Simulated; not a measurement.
**Single-point calculation of GdTiSi**

GdTiSi (P4/nmm, 6 atoms in the cell), computed with DFT PBE, scalar-relativistic, plane waves, PAW, spin-polarised.

The structure derives from an entry of the Crystallography Open Database. Figures and captions count atoms from 1; the log counts them from 0 in places.

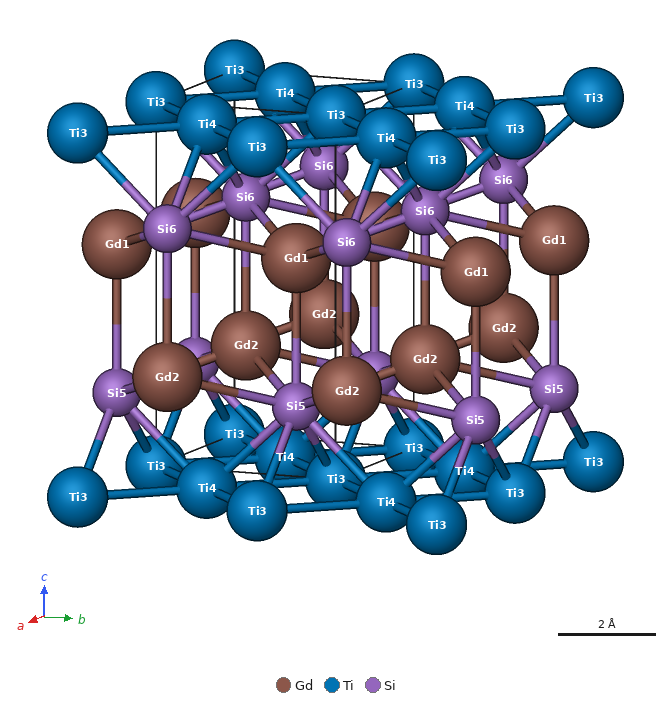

Fig. 1: The structure (ball-and-stick view of the cell of the calculation, repeated 2 × 2 × 1, seen slightly off an axis; atoms are numbered from 1 in the order of the input). An atom can appear more than once, as a periodic image.

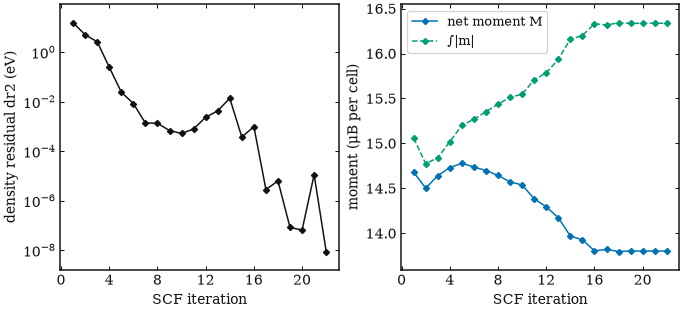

Fig. 2: Convergence of the self-consistent field: density residual dr2 and magnetic moment against the SCF iteration. The residual falls unevenly and jumps up by a factor of two or more 5 times on the way down. The net moment goes from 14.7 to 13.8 μB per cell.

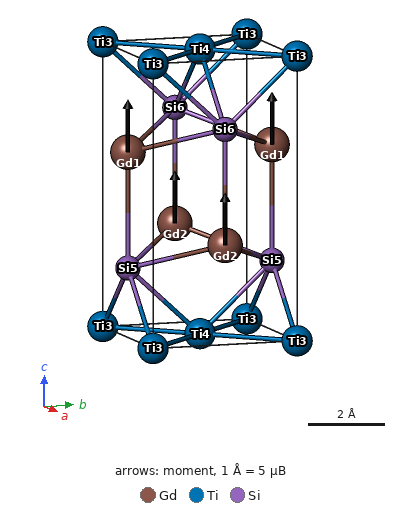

Fig. 3: Magnetic moments of the sites as black arrows (ball-and-stick view of the cell of the calculation, seen slightly off an axis; atoms are numbered from 1 in the order of the input); small moments hardly show. The run is collinear, so the axis drawn is arbitrary. Site moments: Gd1, Gd2 (7.12 μB); Ti3, Ti4 (−0.46 μB). They are counted near the atoms and needn't add up to the moment of the cell.

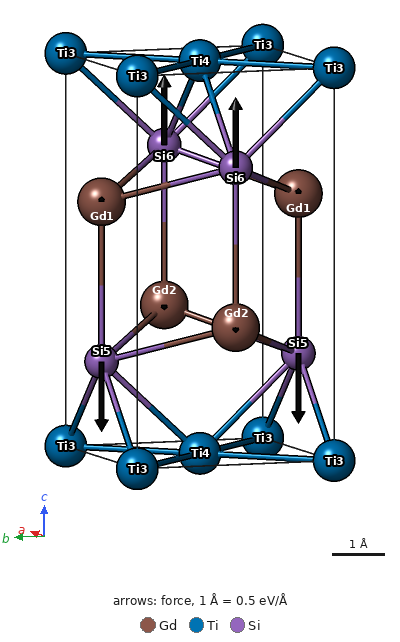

Fig. 4: Forces on the atoms as black arrows (ball-and-stick view of the cell of the calculation, seen at an oblique angle; atoms are numbered from 1 in the order of the input). The largest act on Si5, Si6 (0.69 eV/Å). The geometry is not a stationary point of this energy.

These pictures come from the run below.

The input:
```yaml
crystal:
  lattice:
    - [4.05944211, 0.0, 0.0]
    - [0.0, 4.05944211, 0.0]
    - [0.0, 0.0, 7.66538253]
  atoms:
    - { symbol: Gd, position: [0.5, 0.0, 0.651], spin: 7.0 }
    - { symbol: Gd, position: [0.0, 0.5, 0.349], spin: 7.0 }
    - { symbol: Ti, position: [0.0, 0.0, 0.0] }
    - { symbol: Ti, position: [0.5, 0.5, 0.0] }
    - { symbol: Si, position: [0.5, 0.0, 0.244] }
    - { symbol: Si, position: [0.0, 0.5, 0.756] }
basis:
  ecutwfc: 420
kpoints:
  mp_grid: { grid: [4, 4, 4] }
hamiltonian:
  xc: pbe
scf:
  occupations: { method: gaussian, width: 0.1 }
  lower_state_search: "off"
output:
  forces: true
  stress: true
  eigenvalues: true
  populations: true
  hubbard: { sites: [{ species: Gd, l: f }] }
magnetization:
  spin_polarized: true
```

Launched with:
```bash
dft run input.yaml --threads 8 --pin off --max-ram 14336MiB --backend cpu --events-out ev --progress --plain --runs-dir out
```

What the program printed:
```
Gd: projections on atomic orbitals take those of the free atom [Kr 4d10] 4f7 5s2 5p6 5d1 6s2, of charge +0.00 (hamiltonian.pseudopotentials.projection_atoms); the dataset's partial waves leave at most 2.5e-4 of an orbital's norm unspanned inside its sphere
Engine: dft, x86_64-unknown-linux-gnu
Pseudopotentials: kind: paw
Pseudopotential: Gd, paw, valence charge 18, recommended cutoff 420 eV (normal), Gd.paw
Pseudopotential: Ti, paw, valence charge 12, recommended cutoff 420 eV (normal), Ti.paw
Pseudopotential: Si, paw, valence charge 4, recommended cutoff 420 eV (normal), Si.paw
Functional definition: PBE
  parameter kappa = 0.804
  parameter beta = 0.06672455060314922
  exchange = pbe_x(kappa = kappa, mu = beta*pi^2/3)
  correlation = pbe_c(beta = beta)
Crystal: 6 atoms, lattice volume = 126.318 Å³
Basis set: ecut = 420 eV, 2465 PW (Γ), exchange–correlation on 60×60×108 points (8 copies of the dense FFT grid, shifted against one another)
Bands: 50, of which v1, the nominal top of the filled ones, is band 34 counted from 1 (33 counted from 0)
Symmetry: 16 space group operations
Space group: P4/nmm (ITA 129), of the structure as read, at distance tolerance 5.0e-5 Å
Magnetic group: BNS 129.411 (UNI 1071), of the structure as read, at distance tolerance 5.0e-5 Å
k-points: 18 of 64
Non-local potential: Gd, projectors of the file, l = 0: 3, l = 1: 2, l = 2: 2, l = 3: 3
Non-local potential: Ti, projectors of the file, l = 0: 3, l = 1: 2, l = 2: 3, l = 3: 1
Non-local potential: Si, projectors of the file, l = 0: 2, l = 1: 2, l = 2: 2
PAW form: soft (Blöchl's): semilocal exchange-correlation on the pseudo side does not see the compensation charge
PAW one-centre angular grid: Gd, 590 points (default); XC on 64 Gauss nodes
PAW one-centre angular grid: Ti, 590 points (default); XC on 64 Gauss nodes
PAW one-centre angular grid: Si, 110 points (default); XC on 64 Gauss nodes
Initial density: superposition of atomic densities (chi_scale 0.1, normalization cell)
Starting moments: Σ|m| = 14 μB on 2 of 6 sites
Initial wavefunctions: pseudopotential atomic-orbital guess
Functional: x = pbe(κ = 0.804, μ = 0.2195149727645171), c = pbe(β = 0.06672455060314922)
SCF iter   1: F=—  HF=-24935.956284 eV  |F-HF|=—  |Δ(HF+E_count)|=         —  Δρ=2.17e-1 (↑1.59e-1 ↓2.17e-1)  dr2=1.54e1  dr2_m=4.03e1  M=14.680 μB ∫|m|=15.059 μB  β_m=1.00  ethr=3.10e-3  ⟨swp⟩=6.5  Hψ=7464  notcnv=0
preconditioner: auto → Kerker (q_TF=auto, 2.461 Å⁻¹)  [metal: Δε(μ)=0.015 eV  Ē_g=8.502 eV  σ=0.100 eV  W_gap=0.08  n_scr=38 (ndim 8)  ℏωp=22.9 eV  f_vac=0.000  D(μ)=6.02/eV (n_scr^D=54)]
spin=Collinear: Kerker preconditioning applied to the charge; magnetization (m = ρ↑ − ρ↓) channel mixes plain (no charge-response kernel on spin).
SCF iter   2: F=—  HF=-24927.571839 eV  |F-HF|=—  |Δ(HF+E_count)|=    8.38e0  Δρ=2.80e-2 (↑1.93e-2 ↓2.80e-2)  dr2=5.03e0  dr2_m=3.90e-1  M=14.502 μB ∫|m|=14.774 μB  β_m=1.00  ethr=3.10e-3  ⟨swp⟩=3.0  Hψ=4054  notcnv=0  defer=152
SCF iter   3: F=—  HF=-24932.441065 eV  |F-HF|=—  |Δ(HF+E_count)|=    4.87e0  Δρ=1.10e-2 (↑1.01e-2 ↓1.10e-2)  dr2=2.63e0  dr2_m=1.38e-3  M=14.641 μB ∫|m|=14.841 μB  β_m=1.00  ethr=3.10e-3  ⟨swp⟩=2.7  Hψ=3013  notcnv=0  defer=153
SCF iter   4: F=—  HF=-24935.804213 eV  |F-HF|=—  |Δ(HF+E_count)|=    3.36e0  Δρ=8.33e-3 (↑4.78e-3 ↓8.33e-3)  dr2=2.48e-1  dr2_m=2.49e-2  M=14.731 μB ∫|m|=15.019 μB  β_m=1.00  ethr=3.10e-3  ⟨swp⟩=3.1  Hψ=3384  notcnv=0  defer=146
SCF iter   5: F=—  HF=-24937.772030 eV  |F-HF|=—  |Δ(HF+E_count)|=    1.97e0  Δρ=4.74e-3 (↑4.74e-3 ↓3.12e-3)  dr2=2.41e-2  dr2_m=1.22e-2  M=14.779 μB ∫|m|=15.201 μB  β_m=1.00  ethr=3.65e-4  ⟨swp⟩=2.4  Hψ=3195  notcnv=0  defer=138
SCF iter   6: F=—  HF=-24938.456682 eV  |F-HF|=—  |Δ(HF+E_count)|=   6.85e-1  Δρ=1.80e-3 (↑1.54e-3 ↓1.80e-3)  dr2=8.38e-3  dr2_m=8.10e-4  M=14.737 μB ∫|m|=15.268 μB  β_m=1.00  ethr=3.55e-5  ⟨swp⟩=2.0  Hψ=3250  notcnv=0  defer=138
SCF iter   7: F=—  HF=-24938.867991 eV  |F-HF|=—  |Δ(HF+E_count)|=   4.11e-1  Δρ=1.79e-3 (↑1.79e-3 ↓1.31e-3)  dr2=1.37e-3  dr2_m=2.43e-3  M=14.698 μB ∫|m|=15.354 μB  β_m=1.00  ethr=1.23e-5  ⟨swp⟩=2.0  Hψ=3220  notcnv=0  defer=138
SCF iter   8: F=—  HF=-24939.041898 eV  |F-HF|=—  |Δ(HF+E_count)|=   1.74e-1  Δρ=1.23e-3 (↑8.58e-4 ↓1.23e-3)  dr2=1.34e-3  dr2_m=1.16e-3  M=14.644 μB ∫|m|=15.436 μB  β_m=1.00  ethr=2.02e-6  ⟨swp⟩=2.0  Hψ=3121  notcnv=0  defer=138
SCF iter   9: F=—  HF=-24939.137242 eV  |F-HF|=—  |Δ(HF+E_count)|=   9.53e-2  Δρ=1.11e-3 (↑1.11e-3 ↓1.08e-3)  dr2=6.79e-4  dr2_m=1.20e-3  M=14.571 μB ∫|m|=15.513 μB  β_m=0.30  ethr=1.97e-6  ⟨swp⟩=2.0  Hψ=2976  notcnv=0  defer=138
Mixer restart at iter 9: flushing history
spin-set hold released at iteration 9 (site moments contracting): the magnetisation degrees of freedom join the quasi-Newton model from the next iteration; the mixer history was flushed
SCF iter  10: F=—  HF=-24939.188817 eV  |F-HF|=—  |Δ(HF+E_count)|=   5.16e-2  Δρ=1.26e-3 (↑1.26e-3 ↓1.21e-3)  dr2=5.17e-4  dr2_m=1.63e-3  M=14.538 μB ∫|m|=15.547 μB  β_m=0.65  ethr=9.98e-7  ⟨swp⟩=2.0  Hψ=2859  notcnv=0  defer=138
SCF iter  11: F=—  HF=-24939.245493 eV  |F-HF|=—  |Δ(HF+E_count)|=   5.67e-2  Δρ=1.60e-3 (↑1.57e-3 ↓1.60e-3)  dr2=7.86e-4  dr2_m=2.72e-3  M=14.383 μB ∫|m|=15.708 μB  β_m=0.82  ethr=7.61e-7  ⟨swp⟩=2.4  Hψ=3299  notcnv=0  defer=138
SCF iter  12: F=—  HF=-24939.248914 eV  |F-HF|=—  |Δ(HF+E_count)|=   3.42e-3  Δρ=1.65e-3 (↑1.65e-3 ↓1.23e-3)  dr2=2.34e-3  dr2_m=2.25e-3  M=14.295 μB ∫|m|=15.786 μB  β_m=0.91  ethr=7.61e-7  ⟨swp⟩=2.2  Hψ=3230  notcnv=0  defer=138
SCF iter  13: F=—  HF=-24939.253986 eV  |F-HF|=—  |Δ(HF+E_count)|=   5.07e-3  Δρ=1.62e-3 (↑6.31e-4 ↓1.62e-3)  dr2=4.23e-3  dr2_m=1.28e-3  M=14.173 μB ∫|m|=15.934 μB  β_m=0.96  ethr=7.61e-7  ⟨swp⟩=2.5  Hψ=3382  notcnv=0  defer=138
SCF iter  14: F=—  HF=-24939.260281 eV  |F-HF|=—  |Δ(HF+E_count)|=   6.29e-3  Δρ=1.70e-3 (↑1.70e-3 ↓9.06e-4)  dr2=1.37e-2  dr2_m=4.22e-4  M=13.970 μB ∫|m|=16.162 μB  β_m=0.50  ethr=7.61e-7  ⟨swp⟩=3.1  Hψ=3909  notcnv=0  defer=134  recentre
SCF iter  15: F=—  HF=-24939.258844 eV  |F-HF|=—  |Δ(HF+E_count)|=   1.44e-3  Δρ=6.49e-4 (↑6.49e-4 ↓4.28e-4)  dr2=3.70e-4  dr2_m=2.64e-4  M=13.927 μB ∫|m|=16.199 μB  β_m=0.75  ethr=7.61e-7  ⟨swp⟩=2.8  Hψ=3389  notcnv=0  defer=134
SCF iter  16: F=—  HF=-24939.260013 eV  |F-HF|=—  |Δ(HF+E_count)|=   1.17e-3  Δρ=3.78e-4 (↑3.78e-4 ↓2.42e-4)  dr2=9.79e-4  dr2_m=3.09e-5  M=13.805 μB ∫|m|=16.333 μB  β_m=0.87  ethr=5.45e-7  ⟨swp⟩=2.7  Hψ=3129  notcnv=0  defer=132
SCF iter  17: F=—  HF=-24939.260002 eV  |F-HF|=—  |Δ(HF+E_count)|=   1.07e-5  Δρ=9.62e-5 (↑9.43e-5 ↓9.62e-5)  dr2=2.81e-6  dr2_m=9.65e-6  M=13.820 μB ∫|m|=16.317 μB  β_m=0.90  ethr=5.45e-7  ⟨swp⟩=2.0  Hψ=2525  notcnv=0  defer=132
SCF iter  18: F=—  HF=-24939.260034 eV  |F-HF|=—  |Δ(HF+E_count)|=   3.23e-5  Δρ=5.13e-5 (↑3.55e-5 ↓5.13e-5)  dr2=6.26e-6  dr2_m=1.46e-6  M=13.797 μB ∫|m|=16.343 μB  β_m=0.86  ethr=4.13e-9  ⟨swp⟩=3.2  Hψ=3579  notcnv=0  defer=130
iter 19 met the thresholds in force, and the SCF goes on: an eigenvalue changes by 0.89 meV, over its tolerance of 0.50 meV (output.eigenvalues, Limitations)
SCF iter  19: F=-24939.260038 eV  HF=-24939.260038 eV  |F-HF|=6.74e-8  |Δ(HF+E_count)|=   3.45e-6  Δρ=7.81e-6 (↑7.81e-6 ↓7.07e-6)  dr2=8.30e-8  dr2_m=5.23e-8  M=13.803 μB ∫|m|=16.335 μB  β_m=0.93  ethr=1.47e-10  ⟨swp⟩=12.7  Hψ=10532  notcnv=0
iter 20 met the thresholds in force, and the SCF goes on: an eigenvalue changes by 0.96 meV, over its tolerance of 0.50 meV (output.eigenvalues, Limitations)
SCF iter  20: F=-24939.260038 eV  HF=-24939.260038 eV  |F-HF|=5.60e-8  |Δ(HF+E_count)|=   2.55e-7  Δρ=2.68e-6 (↑2.37e-6 ↓2.68e-6)  dr2=6.46e-8  dr2_m=1.99e-9  M=13.802 μB ∫|m|=16.337 μB  β_m=1.00  ethr=1.22e-10  ⟨swp⟩=3.0  Hψ=6107  notcnv=0
Mixer restart at iter 20: flushing history
SCF iter  21: F=-24939.260028 eV  HF=-24939.260039 eV  |F-HF|=1.09e-5  |Δ(HF+E_count)|=   7.46e-7  Δρ=2.23e-5 (↑2.23e-5 ↓2.21e-5)  dr2=1.12e-5  dr2_m=1.98e-8  M=13.802 μB ∫|m|=16.337 μB  β_m=1.00  ethr=9.51e-11  ⟨swp⟩=3.0  Hψ=3186  notcnv=0  κ⁻¹=1.0e0(r=1)
SCF iter  22: F=-24939.260038 eV  HF=-24939.260038 eV  |F-HF|=7.57e-9  |Δ(HF+E_count)|=   7.43e-7  Δρ=1.17e-6 (↑9.32e-7 ↓1.17e-6)  dr2=8.80e-9  dr2_m=3.09e-10  M=13.802 μB ∫|m|=16.337 μB  ethr=9.51e-11  ⟨swp⟩=3.3  Hψ=6857  notcnv=0
SCF 1 converged in 22 iterations: F = -24939.260038 eV  dr2 = 8.80e-9
  greatest PAW one-centre occupation: 0.999 electrons in one spin orbital (limit 2), on the Ti atom at site 3 (counted from 0), in its partial waves of l = 0
SCF converged after 22 iterations
an eigenvalue changed by more than its tolerance at an iteration that met the thresholds in force, so the SCF went on 2 times, its first undamped step at iteration 20: the last check found none over its tolerance
Magnetization: 13.8022 μB (40.9011 up, 27.0989 down)
Absolute magnetization: 16.3371 μB (∫|ρ↑−ρ↓|, with the PAW one-centre terms)
Spin contamination: 1.0933 ħ² per cell (⟨S²⟩ above its minimum at these occupations)
Per-site moments (μB) at R_I (Å): [(7.122391392598714, 1.2297304448777522), (7.122391392598714, 1.2297304448777522), (-0.46327849844439545, 1.1385290814416078), (-0.46327849844439556, 1.1385290814416078), (-0.042162286040492554, 1.1385290814416078), (-0.04216228604049474, 1.1385290814416078)]
Free energy (F): -24939.260038 eV
Harris-Foulkes:  -24939.260038 eV  (|F-HF|=7.57e-9)
Internal energy: -24939.237787 eV  (E = F + TS)
E sigma→0 (E₀):  -24939.248913 eV
Entropy (-TS):   -0.022251 eV (-3.708 meV/atom)
Fermi energy:    11.982396 eV
--- Per-component energies (eV) ---
  E_band       = -341.234931
  E_kinetic    = 1434.483682
  E_local      = -6188.228875  (includes V_loc(G=0)·N_el)
  E_nonlocal   = 641.753989
  E_hartree    = 2584.719823
  E_xc         = -774.922160
  E_vxc        = -847.249696  (∫ρ·V_xc dr)
  E_paw        = -16017.353354  (= ΣΔE_a)
  E_vpaw       = -551.439578  (= ΣTr[D̂ρ^β])
  E_aug_tail   = 0.000247  (compensation charges beyond the density's cutoff)
  E_ewald      = -6619.691138
  E_smearing   = -0.022251  (= −TS)
  E_closure    = -0.000000  (closes the sum)
  Σ components = -24939.260038   (vs F -24939.260038, Δ=0.00e0)
--- Forces (eV/Å), atoms counted from 1 ---
  atom   1  Gd     0.00000000     0.00000000     0.05509688
  atom   2  Gd     0.00000000     0.00000000    -0.05509688
  atom   3  Ti     0.00000000     0.00000000     0.00000000
  atom   4  Ti     0.00000000     0.00000000     0.00000000
  atom   5  Si     0.00000000     0.00000000    -0.69111523
  atom   6  Si     0.00000000     0.00000000     0.69111523
  max |Σ_I F_I| component: 3.25e-19 eV/Å
--- Stress (GPa, compression-positive) ---
       -1.079838       0.000000       0.000000
        0.000000      -1.079838       0.000000
        0.000000       0.000000      -1.038861
  P = ⅓ Tr σ = -1.0662 GPa (-10.662 kbar)
--- Band table (eV; the first three rows and the last of 36) ---
  k-point 0 ↑: bands = ["-44.4316", "-44.3394", "-32.5717", "-32.5395", "-20.8019", "-20.8019", "-20.7241", "-20.6280", "-20.4630", "-20.4630", "-10.0963", "-10.0387", "-10.0387", "-9.8946", "-9.8946", "-9.8931", "3.4872", "4.6160", "7.8079", "7.8178", "7.8178", "7.8401", "7.8402", "7.8402", "7.8522", "7.8545", "7.8714", "7.8911", "7.8911", "7.8944", "7.8944", "7.9059", "8.1052", "9.7885", "10.5724", "10.5724", "10.6961", "11.0439", "11.7594", "12.0817", "12.1681", "12.1681", "12.6436", "13.4822", "13.4822", "14.3316", "14.3540", "14.4608", "14.8206", "14.8206"]
  k-point 1 ↑: bands = ["-44.4316", "-44.3394", "-32.5718", "-32.5395", "-20.8019", "-20.8019", "-20.7241", "-20.6280", "-20.4630", "-20.4630", "-10.0932", "-10.0390", "-10.0390", "-9.8966", "-9.8942", "-9.8942", "3.6336", "4.4351", "7.8102", "7.8173", "7.8173", "7.8382", "7.8382", "7.8411", "7.8522", "7.8647", "7.8673", "7.8926", "7.8926", "7.8956", "7.8956", "7.9047", "8.1454", "9.4164", "10.6188", "10.6188", "10.8327", "11.2979", "11.7701", "12.0369", "12.0369", "12.2182", "12.3478", "13.6050", "13.6050", "14.2632", "14.5415", "14.5415", "14.6439", "14.9406"]
  k-point 2 ↑: bands = ["-44.4316", "-44.3394", "-32.5719", "-32.5394", "-20.8019", "-20.8019", "-20.7241", "-20.6280", "-20.4630", "-20.4630", "-10.0899", "-10.0394", "-10.0394", "-9.9004", "-9.8939", "-9.8939", "3.9606", "4.0725", "7.8127", "7.8168", "7.8168", "7.8364", "7.8364", "7.8421", "7.8568", "7.8573", "7.8628", "7.8937", "7.8937", "7.8969", "7.8969", "7.9035", "8.2824", "9.0137", "10.6717", "10.6717", "11.0502", "11.6337", "11.7810", "11.7952", "11.9064", "11.9064", "12.4336", "13.8590", "13.8590", "14.1575", "14.1575", "14.1848", "15.2084", "15.2240"]
  k-point 17 ↓: bands = ["-44.8094", "-44.8094", "-29.3942", "-29.3942", "-21.3159", "-21.3159", "-21.0545", "-21.0545", "-20.8740", "-20.8740", "-7.8976", "-7.8976", "-7.6526", "-7.6526", "-7.6189", "-7.6189", "5.0980", "5.0980", "8.9517", "8.9517", "10.2281", "10.2281", "10.6982", "10.6982", "11.4853", "11.4853", "11.6144", "11.6144", "12.9312", "12.9312", "12.9969", "12.9969", "13.1112", "13.1112", "13.1198", "13.1198", "13.1311", "13.1311", "13.1347", "13.1347", "13.1490", "13.1490", "13.1490", "13.1490", "13.7076", "13.7076", "14.2785", "14.2785", "15.3921", "15.3921"]
--- Löwdin populations: 6 sites ---
  site symbol       q [e]    m [muB]
     0     Gd     17.8318     7.5363
     1     Gd     17.8318     7.5363
     2     Ti     11.4490    -0.5812
     3     Ti     11.4490    -0.5812
     4     Si      4.5494    -0.0617
     5     Si      4.5494    -0.0617
  spilling = 0.004994 (of n_electrons = 68.000000)
--- Occupation matrices: 2 shells (Löwdin-built; ε = 2.00e-2, provisional) ---
  Gd0 f_4F: site group C4v (4mm)
  Gd0 f_4F up     Tr n = 6.9911  λ = 0.998 0.998 0.999 0.999 0.999 0.999 0.999  [7× z3 0.14 E(0.57)]
  Gd0 f_4F dn     Tr n = 0.0988  λ = 0.005 0.010 0.010 0.015 0.019 0.019 0.021  [7× z3 0.14 E(0.57)]
  Gd1 f_4F: site group C4v (4mm)
  Gd1 f_4F up     Tr n = 6.9911  λ = 0.998 0.998 0.999 0.999 0.999 0.999 0.999  [7× z3 0.14 E(0.57)]
  Gd1 f_4F dn     Tr n = 0.0988  λ = 0.005 0.010 0.010 0.015 0.019 0.019 0.021  [7× z3 0.14 E(0.57)]
  Tr n, λ and their labels are of the run-group-symmetrised matrices; stabiliser: 16 of 32 elements of G0×{1,Θ} (closed), max defect 2.7e-15 at τ = 4.2e-3
```

File populations.tsv:
```
# site	symbol	l	j	q_up	q_dn
# orbitals = lowdin
# n_electrons = 68.000000
# spilling = 0.004994
# projection_atom_Gd: [Kr 4d10] 4f7 5s2 5p6 5d1 6s2
0	Gd	0_5S	-	0.981632	0.984280
0	Gd	0_6S	-	0.283102	0.242614
0	Gd	1_5P	-	2.990800	2.978565
0	Gd	2_5D	-	1.437431	0.843443
0	Gd	3_4F	-	6.991098	0.098811
1	Gd	0_5S	-	0.981632	0.984280
1	Gd	0_6S	-	0.283102	0.242614
1	Gd	1_5P	-	2.990800	2.978565
1	Gd	2_5D	-	1.437431	0.843443
1	Gd	3_4F	-	6.991098	0.098811
2	Ti	0_3S	-	0.956879	0.956074
2	Ti	0_4S	-	0.320660	0.327870
2	Ti	1_3P	-	2.993778	2.994328
2	Ti	2_3D	-	1.162558	1.736846
3	Ti	0_3S	-	0.956879	0.956074
3	Ti	0_4S	-	0.320660	0.327870
3	Ti	1_3P	-	2.993778	2.994328
3	Ti	2_3D	-	1.162558	1.736846
4	Si	0_3S	-	0.648384	0.661263
4	Si	1_3P	-	1.595479	1.644303
5	Si	0_3S	-	0.648384	0.661263
5	Si	1_3P	-	1.595479	1.644303
```

Results in brief:

```tsv
quantity	value
outcome	converged
space group (tolerance 0.01 Å)	P4/nmm (129)
electrons treated	68
free energy	−24939.2600 eV
Fermi energy	11.982 eV
gap on the k-point mesh	none (metallic)
net moment of the cell	13.80 μB
integrated absolute moment	16.34 μB
pressure	−1.07 GPa
largest force (length of the vector)	0.691 eV/Å
hardware	8 threads of Intel Xeon @ 2.50GHz (Skylake/Cascade Lake), 32 GiB of memory available, shared host
wall time	6.7 s (CPU time 45 s)
peak memory	0.81 GiB
```

The electronic state found may not be the lowest one.
